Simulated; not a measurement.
# Ca vacancy in CaLa₂S₄: how the atoms around it move

A Ca vacancy in CaLa₂S₄, a crystal with space group I4̄2d: charge state −2, in a supercell of 55 atoms. The atoms were relaxed with PBEsol.

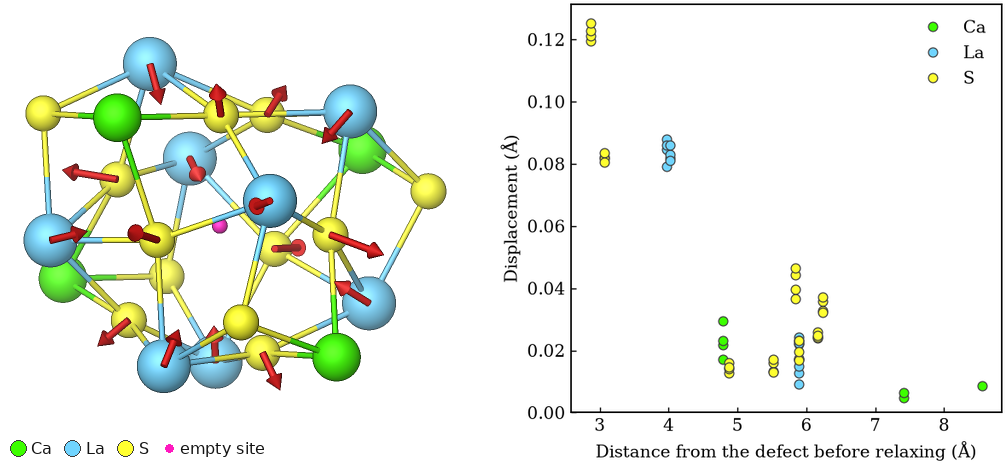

Left: the surroundings of the defect before relaxing, with arrows 12 times as long as the displacements. Right: how far each atom moves.

The nearest neighbours of the empty site are eight S. Their distance from it grows from 2.96 to 3.06 Å on average. The largest displacement is 0.13 Å; beyond 6.0 Å, half the shortest distance between a defect and its periodic image, no atom moves by more than 0.04 Å.

The run (relaxation of atoms, PBEsol, Ca7La16S32, 55 atoms, charge -2, k-mesh 1×1×1, cutoff 420 eV) took 69 s on 4 threads of Arm Neoverse V2, shared host.
